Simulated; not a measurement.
# Te_O in RbIO₃ by PBEsol and r²SCAN

Te on an O site (Te_O) in RbIO₃ (R3m), in a supercell of 60 atoms, run with PBEsol and with r²SCAN, both on PBEsol geometries, the first with 2 × 2 × 2 k-points, the second with 1 × 1 × 1 k-points. Chemical potentials are those of the pure elements in each functional. For O that is the O-rich limit. Other conditions shift all charge states alike, by an amount that depends on the compounds of Te too. Each panel has its own valence edge at zero. The table lists the levels that lie inside the gap in both.

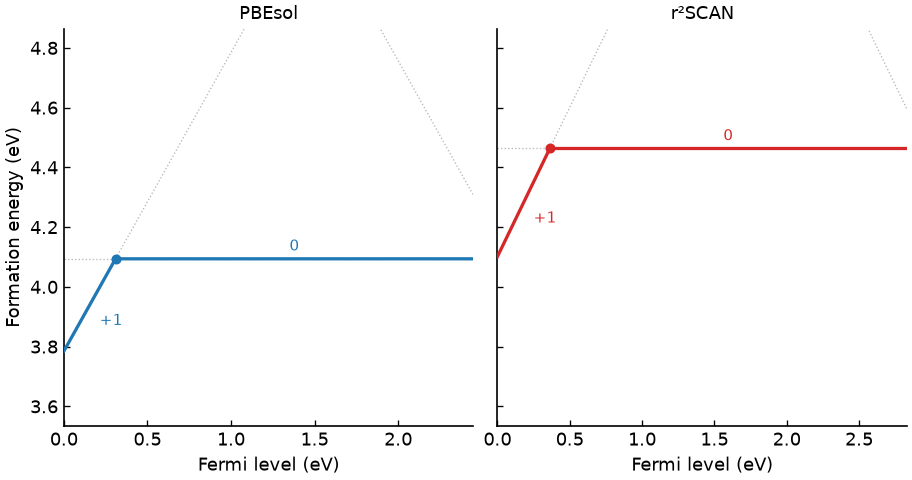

| level above the valence edge (eV) | PBEsol | r²SCAN |
| --- | --- | --- |
| ε(+1/0) | 0.31 | 0.36 |
| gap | 2.45 | 2.83 |

The gap opens from 2.45 eV in PBEsol to 2.83 eV in r²SCAN. Through the gap the lowest state goes +1 → 0 in both. ε(+1/0) moves up by 0.05 eV, counted from each one's valence edge. Under these conditions the neutral defect costs 4.09 eV in PBEsol and 4.46 eV in r²SCAN. The k-points differ too, so differences of a tenth of an eV needn't come from the functional. Charge states from +1 to −1 were run. Dotted lines continue the other charge states. The host's structure is taken as given; whether RbIO₃ has it at room conditions isn't tested.

Values given without a source come from calculations.

Wall times in the study that this comes from, which may hold more runs than are used here, all on 4 threads of Intel Xeon 6975P-C (Granite Rapids), shared host:

| run | level | formula | atoms | charge | k-mesh | cutoff | runs | wall time |
| --- | --- | --- | --- | --- | --- | --- | --- | --- |
| relaxation of atoms | PBEsol, spin-polarised | Rb12TeI12O35 | 60 | -1 to +1 | 1×1×1 | 420 eV | 2 | 3.7 to 5.6 min each |
| relaxation of atoms | PBEsol | Rb12TeI12O35 | 60 | 0 | 1×1×1 | 420 eV | 1 | 1.9 min |
| relaxation of atoms | PBEsol | RbIO3 | 30 | 0 | 1×1×2 | 420 eV | 1 | 13 s |
| SCF and bands | PBEsol | RbIO3 | 5 | 0 | 6×6×6 | 420 eV | 2 | 8.3 to 8.8 s each |
| SCF and fields at the nuclei, from a saved state | PBEsol, spin-polarised | Rb12TeI12O35 | 60 | -1 to +1 | 2×2×2 | 420 eV | 2 | 98 s to 2 min each |
| SCF, from a saved state | PBEsol | Rb12TeI12O35 | 60 | 0 | 2×2×2 | 420 eV | 3 | 47 to 49 s each |
| SCF | PBEsol | RbIO3 | 30 | 0 | 2×2×4 | 420 eV | 1 | 23 s |
| place-levels (post-processing) | PBEsol | Rb12TeI12O35 | 60 | 0 | – | – | 1 | 0.26 s |
| SCF and fields at the nuclei | r2SCAN, spin-polarised | Rb12TeI12O35 | 60 | -1 to +1 | 1×1×1 | 500 eV | 2 | 67 to 68 s each |
| SCF | r2SCAN | Rb12TeI12O35 | 60 | 0 | 1×1×1 | 500 eV | 1 | 26 s |
| SCF | r2SCAN | RbIO3 | 30 | 0 | 1×1×2 | 500 eV | 1 | 12 s |
| SCF and bands | r2SCAN | RbIO3 | 5 | 0 | 6×6×6 | 500 eV | 1 | 17 s |
| place-levels (post-processing) | r2SCAN | Rb12TeI12O35 | 60 | 0 | – | – | 1 | 0.16 s |

Each time is that of one step. Some steps read the files of earlier runs, which need not all be listed here.
